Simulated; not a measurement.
# BN: dynamical quadrupoles

Wanted: dynamical quadrupoles and the clamped-ion piezoelectric tensor of BN. The cell was relaxed beforehand at this level; its volume lies 5.4 % under that of the starting entry.

Main program and level: unnamed code; DFT LDA, scalar-relativistic, plane waves, norm-conserving pseudopotentials.

### Step 1. Set-up

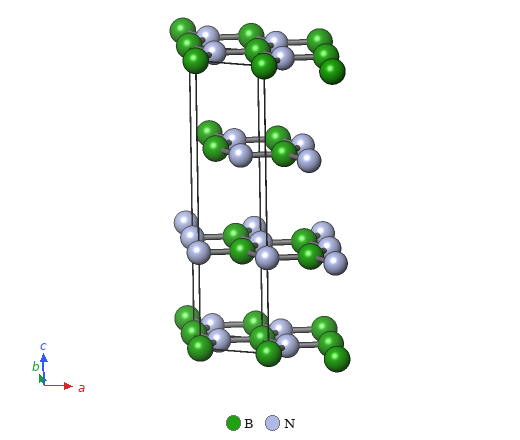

The cell as given, slightly off an axis (boron green, nitrogen light blue). 2×2×1 cells are drawn. This picture shows the conventional cell, with its axes. Bonds to atoms that aren't drawn are left out. Some periodic images of atoms are drawn too.

### Step 2. Tighter thresholds

The runs that follow take small differences, which need a base closer to rest than an ordinary relaxation gives.

File input.yaml:

```yaml
crystal:
  lattice:
    - [1.2444146746, 0.718462988, 3.2260509342]
    - [-1.2444146746, 0.718462988, 3.2260509342]
    - [0.0, -1.4369264542, 3.2260508277]
  atoms:
    - { symbol: B, position: [0.0002616261, 0.0002616261, 0.0002616261] }
    - { symbol: "N", position: [0.6673053739, 0.6673053739, 0.6673053739] }
kpoints:
  mp_grid: { grid: [12, 12, 12] }
hamiltonian:
  xc: lda
  pseudopotentials: { kind: nc }
scf:
  occupations: { method: fixed }
output:
  forces: true
  stress: true
  eigenvalues: true
relax:
  adjacent_minimum: "off"
  f_tol: 0.001
  max_steps: 60
  cell: { stress_tol: 0.01 }
```

The run is started by

```sh
$ dft run input.yaml --threads 4 --pin off --max-ram 9216MiB --backend cpu --events-out ev --progress --plain --runs-dir out
```

Numbers of over 12 decimals in the logs are rounded to 6 here.

The program printed:

```text
basis.fft_grid_basis auto: the FFT boxes are laid along the combinations [[1, 0, -1], [0, 1, -1], [0, 0, 1]] of the cell's own vectors, 2.489, 2.489 and 3.532 Å long. The dense box has 30×30×40 points. Along the cell's own vectors, as sized, it would have 40×40×40, 1.78 times as many. Of the 6 symmetry operations that the crystal satisfies within crystal.symmetry.tolerance (time reversal apart; of a slab, those that  [...]
Engine: dft, x86_64-unknown-linux-gnu
Pseudopotentials: kind: nc
Pseudopotential: B, nc, valence charge 3, recommended cutoff 1034.032677 eV (normal), B.nc.paw (PseudoDojo's, or run here from an input of PseudoDojo's)
Pseudopotential: N, nc, valence charge 5, recommended cutoff 1142.878222 eV (normal), N.nc.paw (PseudoDojo's, or run here from an input of PseudoDojo's)
Functional definition: SPW92
  exchange = slater_x
  correlation = pw_c
Crystal: 2 atoms, lattice volume = 17.306 Å³
Basis set: ecut = 1142.878222 eV, 1505 PW (Γ), FFT grids on a1−a3, a2−a3, a3
Bands: 8, of which v1, the nominal top of the filled ones, is band 4 counted from 1 (3 counted from 0)
Symmetry: 6 space group operations
Space group: R3m (ITA 160), of the structure as read, at distance tolerance 2.6e-5 Å
k-points: 189 of 1728 (time reversal used)
Non-local potential: B, projectors of the file, l = 0: 2, l = 1: 2
Non-local potential: N, projectors of the file, l = 0: 2, l = 1: 2
Initial density: superposition of atomic densities (chi_scale 0.1, normalization cell, long waves kept (reshape's long-wave potential 0.01 eV rms))
Initial wavefunctions: pseudopotential atomic-orbital guess
Functional: x = slater, c = lda
SCF iter   1: F=—  HF=-366.757098 eV  |F-HF|=—  |Δ(HF+E_count)|=         —  Δρ=1.58e-1  dr2=4.10e0  ethr=3.10e-3  ⟨swp⟩=6.1  Hψ=11009  notcnv=0  defer=366
preconditioner: auto → none  [insulator: Δε(μ)=5.644 eV  Ē_g=19.982 eV  n_scr=2 (ndim 8)  ℏωp=25.2 eV  f_vac=0.000  ε∞_Penn≈2.6]
SCF iter   2: F=—  HF=-365.374336 eV  |F-HF|=—  |Δ(HF+E_count)|=    1.38e0  Δρ=7.00e-2  dr2=4.67e-1  ethr=3.10e-3  ⟨swp⟩=3.0  Hψ=4787  notcnv=0  defer=368
SCF iter   3: F=—  HF=-365.231615 eV  |F-HF|=—  |Δ(HF+E_count)|=   1.43e-1  Δρ=2.23e-2  dr2=5.15e-2  ethr=3.10e-3  ⟨swp⟩=3.1  Hψ=3324  notcnv=0  defer=365
SCF iter   4: F=—  HF=-365.216616 eV  |F-HF|=—  |Δ(HF+E_count)|=   1.50e-2  Δρ=8.14e-3  dr2=6.32e-3  ethr=6.43e-4  ⟨swp⟩=1.8  Hψ=2454  notcnv=0  defer=371
SCF iter   5: F=—  HF=-365.214854 eV  |F-HF|=—  |Δ(HF+E_count)|=   1.76e-3  Δρ=1.13e-3  dr2=1.34e-4  ethr=7.89e-5  ⟨swp⟩=3.4  Hψ=2751  notcnv=0  defer=371
SCF iter   6: F=—  HF=-365.214820 eV  |F-HF|=—  |Δ(HF+E_count)|=   3.39e-5  Δρ=1.25e-4  dr2=1.65e-6  ethr=1.68e-6  ⟨swp⟩=2.2  Hψ=2207  notcnv=0  defer=367
SCF iter   7: F=—  HF=-365.214821 eV  |F-HF|=—  |Δ(HF+E_count)|=   2.12e-7  Δρ=6.99e-6  dr2=2.93e-9  ethr=1.25e-9  ⟨swp⟩=9.0  Hψ=9940  notcnv=0
SCF iter   8: F=-365.214821 eV  HF=-365.214821 eV  |F-HF|=2.94e-11  |Δ(HF+E_count)|=  3.28e-10  Δρ=9.10e-7  dr2=5.63e-11  ethr=3.66e-11  ⟨swp⟩=2.2  Hψ=4825  notcnv=0
SCF 1 converged in 8 iterations: F = -365.214821 eV  dr2 = 5.63e-11
relax step   1: F+E_penalty+E_count = -365.21482053 eV  Δ(F+E_penalty+E_count) = +0.000e0 eV  max|allowed force component| = 2.288e-4 eV/Å  Δτ_max = 0.0000 Å  P = -0.019 GPa  Ω = 17.306 Å³  (8 SCF iters, dr2 threshold 1.00e-7 eV, accepted)
Crystal: 2 atoms, lattice volume = 17.300 Å³
Initial density: handed on by an earlier stage of this run
Initial wavefunctions: those handed on with the density
iter 1 solved again at ethr=7.42e-9 eV; its pass at ethr=3.10e-3 eV (dr2=5.93e-7 eV) is discarded
SCF iter   1: F=—  HF=-365.214822 eV  |F-HF|=—  |Δ(HF+E_count)|=         —  Δρ=4.71e-5  dr2=5.09e-7  ethr=7.42e-9  ⟨swp⟩=2.2  Hψ=11330  notcnv=0
preconditioner: auto → none  [insulator: Δε(μ)=4.064 eV  Ē_g=18.692 eV  n_scr=2 (ndim 8)  ℏωp=25.3 eV  f_vac=0.000  ε∞_Penn≈2.8]
SCF iter   2: F=—  HF=-365.214822 eV  |F-HF|=—  |Δ(HF+E_count)|=   1.60e-7  Δρ=2.19e-5  dr2=5.66e-8  ethr=6.37e-9  ⟨swp⟩=2.6  Hψ=2261  notcnv=0
SCF iter   3: F=—  HF=-365.214822 eV  |F-HF|=—  |Δ(HF+E_count)|=   1.36e-8  Δρ=6.84e-6  dr2=7.64e-9  ethr=7.07e-10  ⟨swp⟩=2.4  Hψ=2204  notcnv=0
SCF iter   4: F=-365.214822 eV  HF=-365.214822 eV  |F-HF|=4.39e-11  |Δ(HF+E_count)|=  8.44e-10  Δρ=1.76e-6  dr2=2.09e-10  ethr=1.12e-11  ⟨swp⟩=5.6  Hψ=10246  notcnv=0
SCF 2 converged in 4 iterations: F = -365.214822 eV  dr2 = 2.09e-10
relax step   2: F+E_penalty+E_count = -365.21482155 eV  Δ(F+E_penalty+E_count) = -1.021e-6 eV  max|allowed force component| = 1.916e-4 eV/Å  Δτ_max = 0.0000 Å  P = -0.008 GPa  Ω = 17.300 Å³  energy of the carried Pulay correction = +5.640e-7 eV  (4 SCF iters, dr2 threshold 8.94e-10 eV, accepted)
Crystal: 2 atoms, lattice volume = 17.295 Å³
iter 1 solved again at ethr=7.70e-9 eV; its pass at ethr=3.10e-3 eV (dr2=6.16e-7 eV) is discarded
SCF iter   1: F=—  HF=-365.214822 eV  |F-HF|=—  |Δ(HF+E_count)|=         —  Δρ=4.81e-5  dr2=5.25e-7  ethr=7.70e-9  ⟨swp⟩=2.1  Hψ=11329  notcnv=0
preconditioner: auto → none  [insulator: Δε(μ)=4.063 eV  Ē_g=18.694 eV  n_scr=2 (ndim 8)  ℏωp=25.3 eV  f_vac=0.000  ε∞_Penn≈2.8]
SCF iter   2: F=—  HF=-365.214822 eV  |F-HF|=—  |Δ(HF+E_count)|=   1.59e-7  Δρ=2.29e-5  dr2=5.99e-8  ethr=6.57e-9  ⟨swp⟩=2.6  Hψ=2250  notcnv=0
SCF iter   3: F=—  HF=-365.214822 eV  |F-HF|=—  |Δ(HF+E_count)|=   1.31e-8  Δρ=7.38e-6  dr2=8.34e-9  ethr=7.48e-10  ⟨swp⟩=2.4  Hψ=2217  notcnv=0
SCF iter   4: F=—  HF=-365.214822 eV  |F-HF|=—  |Δ(HF+E_count)|=  6.66e-10  Δρ=1.82e-6  dr2=2.20e-10  ethr=1.04e-10  ⟨swp⟩=2.0  Hψ=2061  notcnv=0
SCF iter   5: F=—  HF=-365.214822 eV  |F-HF|=—  |Δ(HF+E_count)|=  6.64e-11  Δρ=1.00e-7  dr2=8.77e-13  ethr=2.75e-12  ⟨swp⟩=1.6  Hψ=1804  notcnv=0
SCF iter   6: F=-365.214822 eV  HF=-365.214822 eV  |F-HF|=2.27e-13  |Δ(HF+E_count)|=  5.68e-14  Δρ=1.60e-8  dr2=1.39e-14  ethr=1.00e-12  ⟨swp⟩=7.3  Hψ=9522  notcnv=0
SCF 3 converged in 6 iterations: F = -365.214822 eV  dr2 = 1.39e-14
relax step   3: F+E_penalty+E_count = -365.21482229 eV  Δ(F+E_penalty+E_count) = -7.433e-7 eV  max|allowed force component| = 6.433e-5 eV/Å  Δτ_max = 0.0000 Å  P = +0.001 GPa  Ω = 17.295 Å³  energy of the carried Pulay correction = +1.145e-6 eV  (6 SCF iters, accepted)
Initial wavefunctions: pseudopotential atomic-orbital guess (no wavefunctions were taken with the density)
iter 1 solved again at ethr=1.07e-8 eV; its pass at ethr=3.10e-3 eV (dr2=8.53e-7 eV) is discarded
SCF iter   1: F=—  HF=-365.214821 eV  |F-HF|=—  |Δ(HF+E_count)|=         —  Δρ=6.74e-7  dr2=3.73e-12  ethr=1.07e-8  ⟨swp⟩=3.9  Hψ=15856  notcnv=0  defer=372
eigensolver tolerance schedule: the retry pair's looser diagonalisation over-reported the residual by 228557.31 of it (diagonalisation noise at 3.67 of the residual, at the tolerance the schedule requests for it); recorded, not acted on — ethr = c·dr2/N_el stays at c = 1.0e-1
preconditioner: auto → none  [insulator: Δε(μ)=4.062 eV  Ē_g=18.694 eV  n_scr=2 (ndim 8)  ℏωp=25.3 eV  f_vac=0.000  ε∞_Penn≈2.8]
SCF iter   2: F=—  HF=-365.214821 eV  |F-HF|=—  |Δ(HF+E_count)|=  1.18e-10  Δρ=3.06e-7  dr2=8.53e-13  ethr=4.66e-14 (applied; sched 1.00e-12)  ⟨swp⟩=4.1  Hψ=3495  notcnv=0  defer=372
SCF iter   3: F=-365.214821 eV  HF=-365.214821 eV  |F-HF|=5.68e-13  |Δ(HF+E_count)|=  2.16e-12  Δρ=1.31e-7  dr2=1.43e-13  ethr=1.00e-12  ⟨swp⟩=10.6  Hψ=9317  notcnv=0
SCF 4 converged in 3 iterations: F = -365.214821 eV  dr2 = 1.43e-13
relax step   4: F+E_penalty+E_count = -365.21482100 eV  Δ(F+E_penalty+E_count) = +1.292e-6 eV  max|allowed force component| = 6.516e-5 eV/Å  Δτ_max = 0.0000 Å  P = +0.001 GPa  Ω = 17.295 Å³  stress off target by 1.55e-3 GPa  SCF on the basis re-selected at this cell (its energy is not comparable with the rows above)  (3 SCF iters)
basis re-selected at this cell: Δ(F+E_penalty+E_count) = +1.292e-6 eV, ΔP = -0.000 GPa vs the last step (what re-selecting the basis moved, of the pressure what is left beyond the Pulay correction that the steps carried, after the strain that the cell walked since its last selection, with what the two solves' SCF thresholds leave and, on support functions, any second-order correction that the steps lacked; it is no m [...]
SCF converged after 3 iterations
Free energy (F): -365.214821 eV
Harris-Foulkes:  -365.214821 eV  (|F-HF|=5.68e-13)
Internal energy: -365.214821 eV  (E = F + TS)
E sigma→0 (E₀):  -365.214821 eV
Fermi energy:    4.846722 eV
--- Per-component energies (eV) ---
  E_band       = -17.933314
  E_kinetic    = 256.909953
  E_local      = -319.596579  (includes V_loc(G=0)·N_el)
  E_nonlocal   = -32.035529
  E_hartree    = 105.243574
  E_xc         = -117.462923
  E_vxc        = -133.698305  (∫ρ·V_xc dr)
  E_ewald      = -258.273317
  E_smearing   = -0.000000  (= −TS)
  E_closure    = -0.000000  (closes the sum)
  Σ components = -365.214821   (vs F -365.214821, Δ=0.00e0)
--- Forces (eV/Å), atoms counted from 1 ---
  atom   1  B      0.00000000    -0.00000000     0.00006516
  atom   2  N      0.00000000     0.00000000    -0.00006517
  max |Σ_I F_I| component: 3.48e-9 eV/Å
--- Stress (GPa, compression-positive) ---
        0.001551       0.000000      -0.000000
        0.000000       0.001551       0.000000
       -0.000000       0.000000      -0.000682
  P = ⅓ Tr σ = 0.0008 GPa (0.008 kbar)
--- Band table (eV; the first three rows and the last of 189) ---
  k-point 0: bands = ["-12.8566", "0.8227", "3.5752", "3.5752", "10.0457", "16.6711", "16.6711", "18.0572"]
  k-point 1: bands = ["-12.7154", "0.9662", "3.0134", "3.3130", "10.3305", "16.6012", "17.2701", "17.5872"]
  k-point 2: bands = ["-12.2992", "1.3691", "1.6199", "2.6747", "11.0795", "16.2270", "16.5865", "18.8955"]
  k-point 188: bands = ["-12.4704", "-1.6714", "3.5486", "3.5486", "15.2507", "16.5698", "16.5698", "17.7398"]
--- Relaxed structure (3 steps of the walk, 3 accepted, 1 SCFs on fresh bases) ---
  F+E_penalty+E_count = -365.21482100 eV   max|allowed force component| = 6.516e-5 eV/Å   (the final SCF, on the basis selected at the relaxed cell)
  cell:  # Å, volume = 17.2949 Å³
    - [1.244393, 0.718450, 3.224132]
    - [-1.244393, 0.718450, 3.224132]
    - [0, -1.436901, 3.224132]
  atoms:
    - { symbol: B, position: [0.000260916, 0.000260916, 0.000260916] }
    - { symbol: N, position: [0.667306, 0.667306, 0.667306] }
```

It took 19 s on 4 threads of AMD EPYC (Zen 3), shared host; peak memory 0.46 GiB; 69 s of CPU time.

Little changed from the start: no atom moved by 0.005 Å and no cell edge by 0.1 %.

Numbers from this step:

| Item | Value |
| --- | --- |
| free energy | -365.2148 eV |
| pressure | 8.07e-4 GPa |
| energy per atom | -182.6074 eV |
| volume per atom | 8.647 Å³/atom |
| VBM k | 0, 0.25, -0.3333 |
| CBM k | 0, -0.5, -0.5 |
| gap on the ground-state mesh | 4.062 eV |
| direct gap on the ground-state mesh | 4.638 eV |

### Step 3. Dynamical quadrupoles, k-mesh 12×12×12

Beyond the dipole, a moving atom induces a quadrupole, which enters the long-range coupling of acoustic modes.

input.yaml, the sections that differ from step 2:

```yaml
crystal:
  lattice:
    - [1.2443927207, 0.718450313, 3.2241317688]
    - [-1.2443927207, 0.718450313, 3.2241317688]
    - [0.0, -1.4369011039, 3.2241316623]
  atoms:
    - { symbol: B, position: [0.0002609157, 0.0002609157, 0.0002609157] }
    - { symbol: "N", position: [0.6673060843, 0.6673060843, 0.6673060843] }
output:
  eigenvalues: true
phonons:
  method: dfpt
  dielectric: true
  rigid_motions: translations
  dynamical_quadrupoles: true
# kpoints, hamiltonian, scf: as in step 2
# relax: removed
```

The program printed:

```text
[...]
Crystal: 2 atoms, lattice volume = 17.295 Å³
Basis set: ecut = 1142.878222 eV, 1505 PW (Γ), exchange–correlation on 80×80×80 points (8 copies of the dense FFT grid, shifted against one another)
Bands: 8, of which v1, the nominal top of the filled ones, is band 4 counted from 1 (3 counted from 0)
Symmetry: 6 space group operations
k-points: 476 of 1728 (irreducible under 2 space group operations, time reversal used)
[...]
SCF iter   1: F=—  HF=-366.756892 eV  |F-HF|=—  |Δ(HF+E_count)|=         —  Δρ=1.58e-1  dr2=4.10e0  ethr=3.10e-3  ⟨swp⟩=6.1  Hψ=27738  notcnv=0  defer=938
[...]
SCF iter   9: F=-365.214821 eV  HF=-365.214821 eV  |F-HF|=3.87e-12  |Δ(HF+E_count)|=  1.05e-11  Δρ=1.95e-7  dr2=5.21e-12  ethr=1.00e-12  ⟨swp⟩=5.0  Hψ=17830  notcnv=0
SCF 1 converged in 9 iterations: F = -365.214821 eV  dr2 = 5.21e-12
NSCF: frozen V_eff on 5 k-points
[...]
DFPT response loops at q = (0, 0, 0) (fractional): preconditioner auto → none (the input reference at scf.mixing.eps_inf says where Resta's filter doesn't serve); β = 0.50; Anderson in place of MSR1; while a model of the screening serves, it and β = 1 on shorter waves in the place of filter and β
DFPT response loops at Γ: preconditioner auto → none (the input reference at scf.mixing.eps_inf says where Resta's filter doesn't serve); β = 0.50; Broyden in place of MSR1
phonons.dynamical_quadrupoles, q = [0.0204, 0.0059, 0.0085]: solved on the whole k mesh, with every displacement of the atoms that it solves, because it does not carry the k mesh onto itself
[...]
SCF converged after 9 iterations
Free energy (F): -365.214821 eV
[...]
Internal energy: -365.214821 eV  (E = F + TS)
E sigma→0 (E₀):  -365.214821 eV
Fermi energy:    4.846722 eV
[...]
--- Band table (eV; the first three rows and the last of 476) ---
[...]
--- Phonons (Γ-DFPT): 4 representative perturbations + reference (Σ response iterations 16) ---
  k mesh reduced under 2 symmetry operations, with k and −k counted as one. Each operation leaves every solved perturbation unchanged. A smaller set is not considered because the run solves the response to a homogeneous field
  ASR residual: 1.554e-4 → 0.000e0 eV/Å²; symmetrization residual: 5.873e-6 eV/Å²
  ASR residual per site (eV/Å²): 2.46e-5 1.55e-4
  Γ frequencies (cm⁻¹): 0.00 0.00 0.00 763.14 1387.89 1387.89
  ε∞ (high-frequency dielectric tensor):
        4.895985     0.000000     0.000000
        0.000000     4.895985     0.000000
        0.000000     0.000000     2.813507
  ε⁰ (static dielectric tensor: ions relaxed, cell fixed):
        6.638291    -0.000000     0.000000
       -0.000000     6.638291     0.000000
        0.000000     0.000000     3.285672
  ε⁰ − ε∞ (ionic part):
        1.742306    -0.000000     0.000000
       -0.000000     1.742306     0.000000
        0.000000     0.000000     0.472166
  softest optical mode at Γ: 763.14 cm⁻¹; the repairs (sum rule, projections) moved no ω² at Γ by more than (1.98 cm⁻¹)²
  Born effective charges Z* (e; rows j = field, columns β = displacement):
    site 0:
         2.68272   -0.00000    0.00000
         0.00000    2.68272    0.00000
         0.00000    0.00000    0.76791
    site 1:
        -2.68272    0.00000   -0.00000
         0.00000   -2.68272   -0.00000
         0.00000   -0.00000   -0.76791
  Z* charge neutrality: 2.221e-6 e pre-enforcement
  k-mesh period / interband length: 29.9 Å / 1.40 Å = 21.26 at k = (0.0000, -0.5000, -0.5000), direct gap 5.355 eV — 14 or more, which is no proof of convergence
  optical modes at Γ without the LO–TO term, one row a degenerate level:
      ω (cm⁻¹)  modes    IR ((D/Å)²/amu)
        763.14      1             2.2298
       1387.89      2            54.4278
  optical modes at Γ + LO–TO along q̂ = [1.0000, 0.0000, 0.0000]:
      ω (cm⁻¹)  modes    IR ((D/Å)²/amu)
        763.14      1             2.2298
       1387.89      1            27.2139
       1616.08      1            27.2139
  optical modes at Γ + LO–TO along q̂ = [0.0000, 1.0000, 0.0000]:
      ω (cm⁻¹)  modes    IR ((D/Å)²/amu)
        763.14      1             2.2298
       1387.89      1            27.2139
       1616.08      1            27.2139
  optical modes at Γ + LO–TO along q̂ = [0.0000, 0.0000, 1.0000]:
      ω (cm⁻¹)  modes    IR ((D/Å)²/amu)
        824.69      1             2.2298
       1387.89      2            54.4278
  Dynamical quadrupoles Q (e·Å), at zero macroscopic field:
    site 0          xx        yy        zz        yz        xz        xy
      x         0.0000   -0.0000    0.0000   -0.0000    0.0640    2.2628
      y         2.2628   -2.2628    0.0000    0.0640    0.0000    0.0000
      z         0.0743    0.0743   -0.2752    0.0000    0.0000   -0.0000
    site 1          xx        yy        zz        yz        xz        xy
      x         0.0000   -0.0000   -0.0000   -0.0000    0.0077    0.1806
      y         0.1806   -0.1806    0.0000    0.0077    0.0000    0.0000
      z        -0.0264   -0.0264    0.0133   -0.0000    0.0000    0.0000
  Q's dependence on the step in q: 8.94e-4 e·Å; a scale of what the loops' stops leave: 1.46e-3 e·Å; fit residual: 6.96e-7 e·Å
  Born charges from the same solves miss those of the field response on the same k-mesh (before the sum rule is enforced) by 7.81e-5 e
  Clamped-ion proper piezoelectric tensor, from the sum of Q over the cell (C/m²):
                    xx        yy        zz        yz        xz        xy
      x       -0.00000  -0.00000  -0.00000  -0.00000  -0.02217  -1.13175
      y       -1.13175   1.13175  -0.00000  -0.02217   0.00000   0.00000
      z       -0.04426  -0.04426   0.12129  -0.00000  -0.00000  -0.00000
```

Elapsed: 30 min, on 4 threads; peak memory 5.6 GiB; 1.7 h of CPU time.

This step gave:

| Item | Value |
| --- | --- |
| VBM k | 0, 0.3333, -0.25 |
| CBM k | -0.5, -0.5, 0 |
| Γ frequencies | 0, 0, 0, 763.1, 1388, 1388 cm⁻¹ (negative: imaginary), no LO-TO term |
| point group | 3m |

ε∞:

```
4.90 0.00 0.00
0.00 4.90 0.00
0.00 0.00 2.81
```

Born charge (rows field, columns displacement) (e), principal values of the symmetric part by kind of site:

| atom | atoms with these values | low | middle | high | mean |
| --- | --- | --- | --- | --- | --- |
| B1 | 1 | 0.77 | 2.68 | 2.68 | 2.04 |
| N2 | 1 | -2.68 | -2.68 | -0.77 | -2.04 |

In full for N2:

```
-2.68  0.00  0.00
 0.00 -2.68  0.00
 0.00  0.00 -0.77
```

ε₀ (ions relaxed, fixed cell):

```
6.64 0.00 0.00
0.00 6.64 0.00
0.00 0.00 3.29
```

No LO-TO term; unit eigenvectors of the mass-weighted matrix. The modes at Γ (shares of kinetic energy by element, %):

| mode | frequency (cm⁻¹) | symmetry | B % | N % |
| --- | --- | --- | --- | --- |
| 1 | 0.0 | - | 44 | 56 |
| 2 | 0.0 | - | 44 | 56 |
| 3 | 0.0 | - | 44 | 56 |
| 4 | 763.1 | A1 | 56 | 44 |
| 5 | 1387.9 | E | 56 | 44 |
| 6 | 1387.9 | E | 56 | 44 |

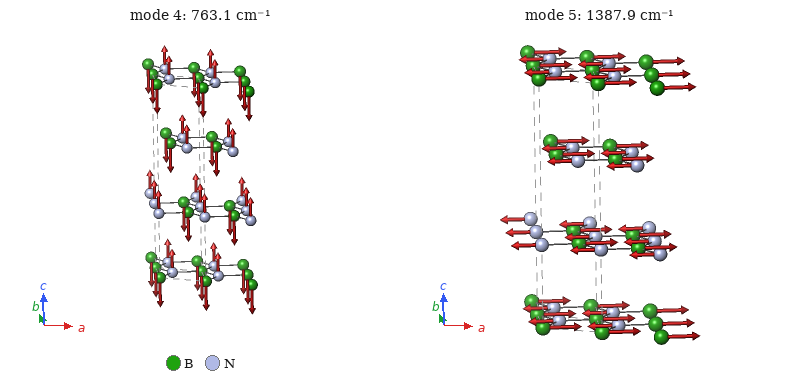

Displacement patterns of modes 4 and 5 at Γ; arrows are exaggerated. Bonds to atoms that aren't drawn are left out. 2×2×1 conventional cells are drawn. Some periodic images of atoms are drawn too.

Transverse modes. Infrared lines, with heights relative to the strongest:

| position (cm⁻¹) | label | IR intensity ((D/A)^2/amu), degenerate modes summed, relative |
| --- | --- | --- |
| 763 | A1 | 4.1 |
| 1388 | E | 100 |

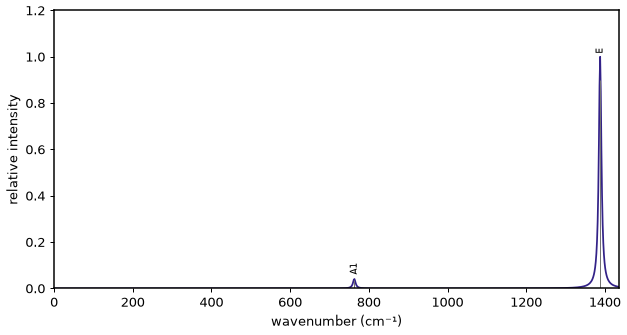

The infrared spectrum, broadened with Lorentzians of width 8 cm⁻¹; bars mark the lines.

The reflectivity has structure finer than the step of the table below, so its rows give means over 200 cm⁻¹, whole bins alone (the curve runs from 5 to 2271 cm⁻¹). Peaks (cm⁻¹: height): E along x 1449.5: 0.859; E along z 780.5: 0.678.

Lorentz oscillators from the run's modes, damping 2 % of each frequency (typed, at least 3 cm⁻¹). The reflectivity by wavenumber; means over each step:

| wavenumber (cm⁻¹) | E along x | E along z |
| --- | --- | --- |
| 200 | 0.195 | 0.0850 |
| 400 | 0.199 | 0.0911 |
| 600 | 0.205 | 0.119 |
| 800 | 0.217 | 0.271 |
| 1000 | 0.241 | 0.0339 |
| 1200 | 0.309 | 0.0500 |
| 1400 | 0.696 | 0.0554 |
| 1600 | 0.409 | 0.0581 |
| 1800 | 0.0420 | 0.0596 |
| 2000 | 0.0825 | 0.0606 |

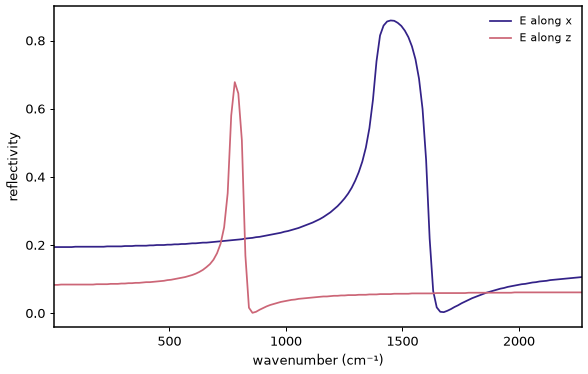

Reflectivity, plotted against wavenumber.

Quadrupole components over 0.05 e·Å (displacement β, moment γδ):

| atom | β | γδ | Q (e·Å) |
| --- | --- | --- | --- |
| B1 | x | xy | 2.26 |
| B1 | x | xz | 0.06 |
| B1 | y | xx | 2.26 |
| B1 | y | yy | -2.26 |
| B1 | y | yz | 0.06 |
| B1 | z | xx | 0.07 |
| B1 | z | yy | 0.07 |
| B1 | z | zz | -0.28 |
| N2 | x | xy | 0.18 |
| N2 | y | xx | 0.18 |
| N2 | y | yy | -0.18 |

[end of part 1 of 2]

[Launcher and loader lines and one remark on files are left out of these logs.]

[Logs are printed without paths, hosts, clocks, repeated set-up lines and the standing remarks that a program may print on its own settings, such as how far it seeks lower states.]

[Hosts, paths, dates, database ids (printed as entryN), source tags and the programs' standing remarks are cut or masked in the printed files.]
